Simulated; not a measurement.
# C₂H₇AlTe: one molecule under many settings

Aim: run C₂H₇AlTe under a spread of inputs, and see what each costs and gives.

Computed with an electronic-structure code, Gaussian basis. Level: the settings change from run to run.

**1. The molecule**

The geometry comes from an earlier relaxation with PBE0-D4 in a triple-zeta def2 set; it is a stationary point, not always the lowest conformer. Te takes a core potential in def2 sets; no spin-orbit term is included.

SMILES `[AlH2][CH2]C[TeH]`, 11 atoms, charge 0, spin multiplicity 1.

Atoms are counted from 1 here; the program's logs count them from 0.

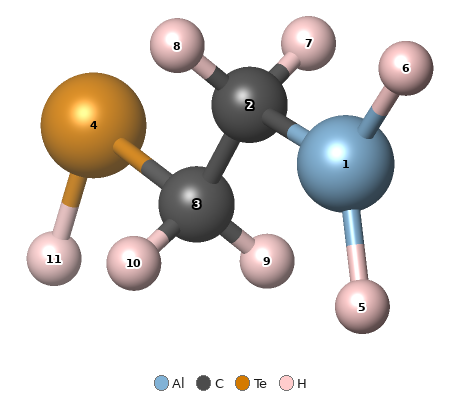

The structure; aluminium light blue, carbon dark grey, tellurium orange, hydrogen pink; atoms are numbered from 1 in the order of the file.

As a file:

```mol
C2H7AlTe
  3D, bonds by distance, orders not assigned

 11 10  0  0  0  0  0  0  0  0999 V2000
   -1.0219    1.8676   -0.0445 Al  0  0
   -0.1697    0.2503    0.6784 C   0  0
    0.4003   -0.6882   -0.3661 C   0  0
    1.3033   -2.4179    0.5785 Te  0  0
   -1.0710    2.1047   -1.6152 H   0  0
   -1.6570    2.9289    0.9523 H   0  0
   -0.9140   -0.2620    1.3035 H   0  0
    0.6088    0.5755    1.3821 H   0  0
   -0.3660   -1.0666   -1.0417 H   0  0
    1.1804   -0.2159   -0.9621 H   0  0
    1.7721   -3.1332   -0.8445 H   0  0
  1  2  8  0
  2  3  8  0
  3  4  8  0
  1  5  8  0
  1  6  8  0
  2  7  8  0
  2  8  8  0
  3  9  8  0
  3 10  8  0
  4 11  8  0
M  END
```

**2. B97/def2-mTZVPP**

Set apart from the defaults: high accuracy.

Contents of in.yaml:

```yaml
crystal:
  periodic: [false, false, false]
  atoms:
    - {symbol: Al, position_ang: [-1.021869, 1.867645, -0.044534]}
    - {symbol: C, position_ang: [-0.169747, 0.250255, 0.678371]}
    - {symbol: C, position_ang: [0.400307, -0.688194, -0.366119]}
    - {symbol: Te, position_ang: [1.303270, -2.417905, 0.578476]}
    - {symbol: H, position_ang: [-1.071027, 2.104679, -1.615157]}
    - {symbol: H, position_ang: [-1.657000, 2.928863, 0.952252]}
    - {symbol: H, position_ang: [-0.913981, -0.262028, 1.303519]}
    - {symbol: H, position_ang: [0.608828, 0.575493, 1.382054]}
    - {symbol: H, position_ang: [-0.365988, -1.066592, -1.041727]}
    - {symbol: H, position_ang: [1.180449, -0.215876, -0.962053]}
    - {symbol: H, position_ang: [1.772058, -3.133238, -0.844482]}
basis:
  gaussian: {orbitals: def2-mTZVPP}
hamiltonian: {xc: {name: B97}}
accuracy: high
```

The run is started by

```bash
dft run in.yaml --threads 4 --pin off --events-out ev --progress --plain --max-ram 10444MiB
```

Standard output:

```text
Functional definition: B97
  name "B97"
  cite "Becke, J. Chem. Phys. 107, 8554 (1997) doi:10.1063/1.475007"
  parameter cx = 0.1943
  parameter cx0 = 0.8094
  parameter cx1 = 0.5073
  parameter cx2 = 0.7481
  parameter css0 = 0.1737
  parameter css1 = 2.3487
  parameter css2 = -2.4868
  parameter cos0 = 0.9454
  parameter cos1 = 0.7471
  parameter cos2 = -4.5961
  exchange = spin_sum(e_x_unif_s*poly(b97_u_x, cx0, cx1, cx2)) + cx*exact_x
  correlation = spin_sum(e_c_pw_same_spin*poly(b97_u_same, css0, css1, css2))
      + integral(e_c_pw_opposite_spin*poly(b97_u_opposite, cos0, cos1, cos2))
2971 factors; integrals over basis functions are off by at most 2.4e-8 eV
mean field evaluation 1: about -16068.7756 eV, gradient 6.0e1 eV
mean field evaluation 2: about -16054.0839 eV, gradient 9.0e1 eV
mean field evaluation 4: about -16077.4500 eV, gradient 4.7e0 eV
mean field evaluation 8: about -16077.6403 eV, gradient 1.1e-1 eV
mean field evaluation 16: about -16077.6403 eV, gradient 1.4e-5 eV
mean field -16077.64034613 eV, -590.8423849043 hartree, gradient 7.9e-8 eV, S^2 0.000000; 0 other end points of the search recorded, 0 dependent functions left out
reference -16077.64034914 eV, -590.8423850148 hartree; 28, 28 occupied and 103, 103 virtual orbitals, 2971 factors
Total energy: -16077.64034914 eV, -590.8423850148 hartree
```

It took 11 s on 4 threads of Arm Neoverse V2, shared host; peak memory 0.89 GiB.

**3. B97M-V/def2-mTZVP**

This run has the search for lower states set to light.

Edit in.yaml of step 2 so:

```diff
@@ -15,4 +15,5 @@
 basis:
-  gaussian: {orbitals: def2-mTZVPP}
-hamiltonian: {xc: {name: B97}}
-accuracy: high
+  gaussian: {orbitals: def2-mTZVP}
+hamiltonian: {xc: {name: B97M-V}}
+scf: {lower_state_search: light}
+output: {forces: true}
```

Same command.

Standard output:

```text
Functional definition: B97M-V
  name "B97M-V"
  cite "Mardirossian & Head-Gordon, J. Chem. Phys. 142, 074111 (2015) doi:10.1063/1.4907719"
  cite "Becke, J. Chem. Phys. 107, 8554 (1997) doi:10.1063/1.475007"
  cite "Vydrov & Van Voorhis, J. Chem. Phys. 133, 244103 (2010) doi:10.1063/1.3521275"
  # Of w^i u^j: cxij and so on, Table III.
  parameter cx00 = 1.000
  parameter cx01 = 1.308
  parameter cx02 = 1.901
  parameter cx10 = 0.416
  parameter cx11 = 3.070
  parameter css00 = 1.000
  parameter css02 = -1.855
  parameter css10 = -5.668
  parameter css32 = -20.497
  parameter css42 = -20.364
  parameter cos00 = 1.000
  parameter cos01 = 1.573
  parameter cos03 = -6.298
  parameter cos10 = 2.535
  parameter cos32 = -6.427
  parameter b = 6.0
  parameter c = 0.01
  gx(w, u) = cx00 + cx01*u + cx02*u^2 + (cx10 + cx11*u)*w
  gss(w, u) = css00 + css02*u^2 + css10*w + (css32*w^3 + css42*w^4)*u^2
  gos(w, u) = cos00 + cos01*u + cos03*u^3 + cos10*w + cos32*w^3*u^2
  exchange = spin_sum(e_x_unif_s*gx(b97_w, b97_u_x))
  correlation = spin_sum(e_c_pw_mod_same_spin*gss(b97_w, b97_u_same))
      + integral(e_c_pw_mod_opposite_spin*gos(b97_w_opposite, b97_u_opposite)) + vv10(b, c)
1267 factors; their error is unknown
mean field evaluation 1: about -16065.4639 eV, gradient 6.5e1 eV
mean field evaluation 2: about -16037.1035 eV, gradient 1.1e2 eV
mean field evaluation 4: about -16076.4365 eV, gradient 6.7e0 eV
mean field evaluation 8: about -16076.5949 eV, gradient 1.3e-1 eV
mean field evaluation 16: about -16076.4191 eV, gradient 5.6e-4 eV
mean field -16076.41912983 eV, -590.7975060331 hartree, gradient 2.2e-5 eV, S^2 0.000000; 0 other end points of the search recorded, 0 dependent functions left out
the calculation of the forces begins
reference -16076.41920467 eV, -590.7975087832 hartree; 28, 28 occupied and 89, 89 virtual orbitals, 1267 factors
Total energy: -16076.41920467 eV, -590.7975087832 hartree
Atom 0 at    -1.021869     1.867645    -0.044534 Å, force    -0.003359     0.006404    -0.007167 eV/Å
Atom 1 at    -0.169747     0.250255     0.678371 Å, force    -0.048571     0.094672    -0.067250 eV/Å
Atom 2 at     0.400307    -0.688194    -0.366119 Å, force    -0.044906     0.089057    -0.077872 eV/Å
Atom 3 at     1.303270    -2.417905     0.578476 Å, force    -0.017583    -0.004261     0.381834 eV/Å
Atom 4 at    -1.071027     2.104679    -1.615157 Å, force     0.002531    -0.008180     0.039070 eV/Å
Atom 5 at    -1.657000     2.928863     0.952252 Å, force     0.015383    -0.025333    -0.027493 eV/Å
Atom 6 at    -0.913981    -0.262028     1.303519 Å, force     0.103897    -0.003523    -0.014107 eV/Å
Atom 7 at     0.608828     0.575493     1.382054 Å, force    -0.051208    -0.088869    -0.021990 eV/Å
Atom 8 at    -0.365988    -1.066592    -1.041727 Å, force     0.082128     0.101063     0.044175 eV/Å
Atom 9 at     1.180449    -0.215876    -0.962053 Å, force    -0.132332    -0.017009     0.033138 eV/Å
Atom 10 at     1.772058    -3.133238    -0.844482 Å, force     0.094022    -0.144021    -0.282338 eV/Å
Dipole moment:    -0.093443     0.174107    -0.045543 e Å
```

Wall time 4.9 s (4 threads of Arm Neoverse V2, shared host); peak memory 0.25 GiB.

Largest force 0.382 eV/Å, dipole 0.97 D.

**4. revPBE0/x2c-TZVPPall**

This run has atoms shaken by 0.08 Å, D4 dispersion.

Contents of in.yaml:

```yaml
crystal:
  periodic: [false, false, false]
  atoms:
    - {symbol: Al, position_ang: [-1.100943, 1.926760, -0.145412]}
    - {symbol: C, position_ang: [-0.167678, 0.336370, 0.669734]}
    - {symbol: C, position_ang: [0.425751, -0.628921, -0.294476]}
    - {symbol: Te, position_ang: [1.189890, -2.379013, 0.564781]}
    - {symbol: H, position_ang: [-1.052252, 2.086599, -1.722149]}
    - {symbol: H, position_ang: [-1.693399, 2.976959, 1.004171]}
    - {symbol: H, position_ang: [-0.920871, -0.292046, 1.229948]}
    - {symbol: H, position_ang: [0.680007, 0.492162, 1.342471]}
    - {symbol: H, position_ang: [-0.277974, -1.055121, -1.029754]}
    - {symbol: H, position_ang: [1.138414, -0.186946, -1.101988]}
    - {symbol: H, position_ang: [1.878343, -3.183626, -0.892730]}
basis:
  gaussian: {orbitals: x2c-TZVPPall}
hamiltonian: {xc: {name: revPBE0}, dispersion: d4}
```

The command is unchanged.

Standard output:

```text
Functional definition: revPBE0
  name "revPBE0"
  cite "Zhang & Yang, Phys. Rev. Lett. 80, 890 (1998) doi:10.1103/PhysRevLett.80.890"
  cite "Adamo & Barone, J. Chem. Phys. 110, 6158 (1999) doi:10.1063/1.478522"
  cite "Perdew, Burke & Ernzerhof, Phys. Rev. Lett. 77, 3865 (1996) doi:10.1103/PhysRevLett.77.3865"
  parameter a = 0.25
  parameter kappa = 1.245
  parameter beta = 0.06672455060314922
  exchange = (1 - a)*pbe_x(kappa = kappa, mu = beta*pi^2/3) + a*exact_x
  correlation = pbe_c(beta = beta)
1662 factors; their error is unknown
mean field evaluation 1: about -193653.7846 eV, gradient 6.0e1 eV
mean field evaluation 2: about -193639.9966 eV, gradient 9.1e1 eV
mean field evaluation 4: about -193662.5107 eV, gradient 5.7e0 eV
mean field evaluation 8: about -193662.5612 eV, gradient 5.3e-2 eV
mean field evaluation 16: about -193662.8882 eV, gradient 8.3e-5 eV
mean field -193662.88819950 eV, -7116.9798719112 hartree, gradient 8.3e-5 eV, S^2 0.000000; 0 other end points of the search recorded, 0 dependent functions left out
reference -193662.88824840 eV, -7116.9798737084 hartree; 42, 42 occupied and 220, 220 virtual orbitals, 1662 factors
Total energy: -193663.46701972 eV, -7117.0011431621 hartree
Relativity: scalar
```

Wall time 3.5 s (4 threads of Arm Neoverse V2, shared host); peak memory 0.65 GiB.

**5. PBE0/ANO-RCC-VTZP**

Options: unrestricted orbitals, D4 dispersion, relativity set to none.

Contents of in.yaml:

```yaml
crystal:
  periodic: [false, false, false]
  atoms:
    - {symbol: Al, position_ang: [-1.021869, 1.867645, -0.044534]}
    - {symbol: C, position_ang: [-0.169747, 0.250255, 0.678371]}
    - {symbol: C, position_ang: [0.400307, -0.688194, -0.366119]}
    - {symbol: Te, position_ang: [1.303270, -2.417905, 0.578476]}
    - {symbol: H, position_ang: [-1.071027, 2.104679, -1.615157]}
    - {symbol: H, position_ang: [-1.657000, 2.928863, 0.952252]}
    - {symbol: H, position_ang: [-0.913981, -0.262028, 1.303519]}
    - {symbol: H, position_ang: [0.608828, 0.575493, 1.382054]}
    - {symbol: H, position_ang: [-0.365988, -1.066592, -1.041727]}
    - {symbol: H, position_ang: [1.180449, -0.215876, -0.962053]}
    - {symbol: H, position_ang: [1.772058, -3.133238, -0.844482]}
basis:
  gaussian: {orbitals: ANO-RCC-VTZP}
magnetization: {spin_polarized: true, initial_magnetization: 0}
hamiltonian: {xc: {name: PBE0}, dispersion: d4, pseudopotentials: {relativity: none}}
output: {forces: true}
```

Same command.

Standard output:

```text
Functional definition: PBE0
  name "PBE0"
  cite "Adamo & Barone, J. Chem. Phys. 110, 6158 (1999) doi:10.1063/1.478522"
  cite "Perdew, Burke & Ernzerhof, Phys. Rev. Lett. 77, 3865 (1996) doi:10.1103/PhysRevLett.77.3865"
  parent pbe
  parameter a = 0.25
  parameter kappa = 0.804
  parameter beta = 0.06672455060314922
  exchange = (1 - a)*pbe_x(kappa = kappa, mu = beta*pi^2/3) + a*exact_x
  correlation = pbe_c(beta = beta)
2025 factors; their error is unknown
mean field evaluation 1: about -182868.5423 eV, gradient 4.1e1 eV
mean field evaluation 2: about -182858.6634 eV, gradient 5.7e1 eV
mean field evaluation 4: about -182876.3615 eV, gradient 3.7e0 eV
mean field evaluation 8: about -182876.3995 eV, gradient 3.5e-2 eV
mean field evaluation 16: about -182876.5258 eV, gradient 2.9e-5 eV
mean field -182876.52581798 eV, -6720.5883656495 hartree, gradient 2.9e-5 eV, S^2 0.000000; 0 other end points of the search recorded, 0 dependent functions left out
the calculation of the forces begins
reference -182876.52589112 eV, -6720.5883683372 hartree; 42, 42 occupied and 218, 218 virtual orbitals, 2025 factors
WARN: the results are in doubt because the basis set is contracted for relativity, which is off
Total energy: -182876.73788838 eV, -6720.5961590929 hartree
Atom 0 at    -1.021869     1.867645    -0.044534 Å, force    -0.006221     0.010279     0.007272 eV/Å
Atom 1 at    -0.169747     0.250255     0.678371 Å, force    -0.094222     0.170047     0.013862 eV/Å
Atom 2 at     0.400307    -0.688194    -0.366119 Å, force     3.209426    -6.175355     3.649655 eV/Å
Atom 3 at     1.303270    -2.417905     0.578476 Å, force    -2.155791     4.554481    -6.710089 eV/Å
Atom 4 at    -1.071027     2.104679    -1.615157 Å, force     0.006435    -0.012098     0.004959 eV/Å
Atom 5 at    -1.657000     2.928863     0.952252 Å, force     0.012263    -0.021115    -0.012205 eV/Å
Atom 6 at    -0.913981    -0.262028     1.303519 Å, force     0.033452    -0.072500    -0.091094 eV/Å
Atom 7 at     0.608828     0.575493     1.382054 Å, force     0.050478    -0.063019    -0.090159 eV/Å
Atom 8 at    -0.365988    -1.066592    -1.041727 Å, force     0.211011     0.361198    -0.014358 eV/Å
Atom 9 at     1.180449    -0.215876    -0.962053 Å, force    -0.415624     0.016237    -0.047009 eV/Å
Atom 10 at     1.772058    -3.133238    -0.844482 Å, force    -0.851207     1.231846     3.289164 eV/Å
Dipole moment:    -0.119605     0.240568    -0.244017 e Å
In doubt: the basis set is contracted for relativity, which is off
```

Wall time 18 s (4 threads of Arm Neoverse V2, shared host); peak memory 1.5 GiB.

Largest force 8.391 eV/Å, dipole 1.74 D, ⟨S²⟩ 0.000. The log holds a warning on this run.

**6. r2SCAN0/def2-TZVPD**

Options: atoms shaken by 0.03 Å, a grid of angular degree 11, D4 dispersion, relativity set to scalar.

Contents of in.yaml:

```yaml
crystal:
  periodic: [false, false, false]
  atoms:
    - {symbol: Al, position_ang: [-1.022027, 1.866938, -0.040504]}
    - {symbol: C, position_ang: [-0.139754, 0.264976, 0.712875]}
    - {symbol: C, position_ang: [0.357870, -0.651873, -0.389596]}
    - {symbol: Te, position_ang: [1.277566, -2.441479, 0.543635]}
    - {symbol: H, position_ang: [-1.045224, 2.082192, -1.612300]}
    - {symbol: H, position_ang: [-1.671662, 2.976835, 1.002006]}
    - {symbol: H, position_ang: [-0.914992, -0.202373, 1.329656]}
    - {symbol: H, position_ang: [0.648213, 0.618757, 1.379875]}
    - {symbol: H, position_ang: [-0.353967, -1.067827, -1.033346]}
    - {symbol: H, position_ang: [1.236763, -0.199654, -0.894791]}
    - {symbol: H, position_ang: [1.769069, -3.152198, -0.869501]}
basis:
  gaussian: {orbitals: def2-TZVPD, final_grid: {core_spheres: 5, valence_spheres: 4, degree: 11}}
hamiltonian: {xc: {name: r2SCAN0}, dispersion: d4, pseudopotentials: {relativity: scalar}}
output: {forces: true}
```

Launched as before.

Standard output:

```text
Functional definition: r2SCAN0
  name "r2SCAN0"
  cite "Bursch, Neugebauer, Ehlert & Grimme, J. Chem. Phys. 156, 134105 (2022) doi:10.1063/5.0086040"
  cite "Furness, Kaplan, Ning, Perdew & Sun, J. Phys. Chem. Lett. 11, 8208 (2020) doi:10.1021/acs.jpclett.0c02405"
  cite "Furness, Kaplan, Ning, Perdew & Sun, J. Phys. Chem. Lett. 11, 9248 (2020) doi:10.1021/acs.jpclett.0c03077"
  parent r2scan
  parameter a = 0.25
  parameter k0 = 0.174
  parameter k1 = 0.065
  parameter a1 = 4.9479
  exchange = (1 - a)*r2scan_x(k0 = k0, k1 = k1, a1 = a1) + a*exact_x
  correlation = r2scan_c
1476 factors; their error is unknown
mean field evaluation 1: about -16081.5854 eV, gradient 5.7e1 eV
mean field evaluation 2: about -16072.2031 eV, gradient 7.9e1 eV
mean field evaluation 4: about -16089.4900 eV, gradient 4.6e0 eV
mean field evaluation 8: about -16089.5381 eV, gradient 1.4e-1 eV
mean field evaluation 16: about -16089.6921 eV, gradient 5.5e-3 eV
mean field -16089.69214155 eV, -591.2852802170 hartree, gradient 5.9e-5 eV, S^2 0.000000; 0 other end points of the search recorded, 0 dependent functions left out
the calculation of the forces begins
reference -16089.69216215 eV, -591.2852809739 hartree; 28, 28 occupied and 211, 211 virtual orbitals, 1476 factors
Total energy: -16089.76376831 eV, -591.2879124517 hartree
Relativity: scalar
Atom 0 at    -1.022027     1.866938    -0.040504 Å, force    -0.098714     0.465860     0.581315 eV/Å
Atom 1 at    -0.139754     0.264976     0.712875 Å, force    -0.778162     0.302903    -0.648820 eV/Å
Atom 2 at     0.357870    -0.651873    -0.389596 Å, force     2.566647     0.365973     1.550535 eV/Å
Atom 3 at     1.277566    -2.441479     0.543635 Å, force    -0.033019     0.000954    -0.144005 eV/Å
Atom 4 at    -1.045224     2.082192    -1.612300 Å, force    -0.060161     0.012910     0.079741 eV/Å
Atom 5 at    -1.671662     2.976835     1.002006 Å, force     0.301506    -0.577175    -0.587609 eV/Å
Atom 6 at    -0.914992    -0.202373     1.329656 Å, force     0.236018    -0.097751     0.032772 eV/Å
Atom 7 at     0.648213     0.618757     1.379875 Å, force     0.026270    -0.245171    -0.047917 eV/Å
Atom 8 at    -0.353967    -1.067827    -1.033346 Å, force    -1.001828    -0.052937    -0.930992 eV/Å
Atom 9 at     1.236763    -0.199654    -0.894791 Å, force    -1.053970    -0.307886    -0.021580 eV/Å
Atom 10 at     1.769069    -3.152198    -0.869501 Å, force    -0.104587     0.132322     0.136559 eV/Å
Dipole moment:    -0.135199     0.245157    -0.114110 e Å
```

Run time: 4.2 s. Hardware: 4 threads of Arm Neoverse V2, shared host; peak memory 0.73 GiB.

Largest force 3.021 eV/Å, dipole 1.45 D.

**7. r2SCAN0/x2c-TZVPPall**

This run has charge +1, multiplicity 2, finite nuclei, D3(BJ) dispersion.

Contents of in.yaml:

```yaml
crystal:
  periodic: [false, false, false]
  atoms:
    - {symbol: Al, position_ang: [-1.021869, 1.867645, -0.044534]}
    - {symbol: C, position_ang: [-0.169747, 0.250255, 0.678371]}
    - {symbol: C, position_ang: [0.400307, -0.688194, -0.366119]}
    - {symbol: Te, position_ang: [1.303270, -2.417905, 0.578476]}
    - {symbol: H, position_ang: [-1.071027, 2.104679, -1.615157]}
    - {symbol: H, position_ang: [-1.657000, 2.928863, 0.952252]}
    - {symbol: H, position_ang: [-0.913981, -0.262028, 1.303519]}
    - {symbol: H, position_ang: [0.608828, 0.575493, 1.382054]}
    - {symbol: H, position_ang: [-0.365988, -1.066592, -1.041727]}
    - {symbol: H, position_ang: [1.180449, -0.215876, -0.962053]}
    - {symbol: H, position_ang: [1.772058, -3.133238, -0.844482]}
basis:
  gaussian: {orbitals: x2c-TZVPPall, nuclear_model: gaussian}
total_charge: 1
magnetization: {spin_polarized: true, initial_magnetization: 1}
hamiltonian: {xc: {name: r2SCAN0}, dispersion: d3bj}
output: {forces: true}
```

Same command.

Standard output:

```text
Warning: the engine holds no damping parameters fitted to this dispersion correction and functional, so the run takes those fitted to r2scan0 beside the three-body term, which d3bj leaves out (hamiltonian.dispersion, under Limitations)
Functional definition: r2SCAN0
  name "r2SCAN0"
  cite "Bursch, Neugebauer, Ehlert & Grimme, J. Chem. Phys. 156, 134105 (2022) doi:10.1063/5.0086040"
  cite "Furness, Kaplan, Ning, Perdew & Sun, J. Phys. Chem. Lett. 11, 8208 (2020) doi:10.1021/acs.jpclett.0c02405"
  cite "Furness, Kaplan, Ning, Perdew & Sun, J. Phys. Chem. Lett. 11, 9248 (2020) doi:10.1021/acs.jpclett.0c03077"
  parent r2scan
  parameter a = 0.25
  parameter k0 = 0.174
  parameter k1 = 0.065
  parameter a1 = 4.9479
  exchange = (1 - a)*r2scan_x(k0 = k0, k1 = k1, a1 = a1) + a*exact_x
  correlation = r2scan_c
1662 factors; their error is unknown
mean field evaluation 1: about -193636.3202 eV, gradient 5.9e1 eV
mean field evaluation 2: about -193534.4973 eV, gradient 1.2e2 eV
mean field evaluation 4: about -193653.5697 eV, gradient 8.0e0 eV
mean field evaluation 8: about -193653.8311 eV, gradient 2.7e-1 eV
mean field evaluation 16: about -193654.1574 eV, gradient 1.6e-3 eV
mean field evaluation 32: about -193654.1364 eV, gradient 1.6e0 eV
mean field -193654.15735408 eV, -7116.6590192600 hartree, gradient 1.5e-5 eV, S^2 0.758318; 2 other end points of the search recorded, 0 dependent functions left out
the calculation of the forces begins
reference -193654.15736862 eV, -7116.6590197942 hartree; 42, 41 occupied and 220, 221 virtual orbitals, 1662 factors
Total energy: -193654.24362617 eV, -7116.6621897010 hartree
Relativity: scalar
Atom 0 at    -1.021869     1.867645    -0.044534 Å, force    -0.451724     0.844280    -0.245834 eV/Å
Atom 1 at    -0.169747     0.250255     0.678371 Å, force     0.339800    -0.649472     0.341119 eV/Å
Atom 2 at     0.400307    -0.688194    -0.366119 Å, force    -0.452313     0.793447     0.302595 eV/Å
Atom 3 at     1.303270    -2.417905     0.578476 Å, force     0.004391     0.020496    -0.302960 eV/Å
Atom 4 at    -1.071027     2.104679    -1.615157 Å, force     0.121249    -0.240196     0.210220 eV/Å
Atom 5 at    -1.657000     2.928863     0.952252 Å, force     0.184655    -0.330824    -0.052466 eV/Å
Atom 6 at    -0.913981    -0.262028     1.303519 Å, force     0.061806     0.163646    -0.166036 eV/Å
Atom 7 at     0.608828     0.575493     1.382054 Å, force    -0.157689     0.042931    -0.177145 eV/Å
Atom 8 at    -0.365988    -1.066592    -1.041727 Å, force     0.203640    -0.248248     0.027357 eV/Å
Atom 9 at     1.180449    -0.215876    -0.962053 Å, force     0.098747    -0.306126     0.021936 eV/Å
Atom 10 at     1.772058    -3.133238    -0.844482 Å, force     0.047439    -0.089933     0.041214 eV/Å
Dipole moment:     0.182554    -0.321224    -0.112446 e Å
```

Wall time 22 s (4 threads of Arm Neoverse V2, shared host); peak memory 1.2 GiB.

Largest force 0.989 eV/Å, ⟨S²⟩ 0.758.

(Part 1 of 2 ends here.)
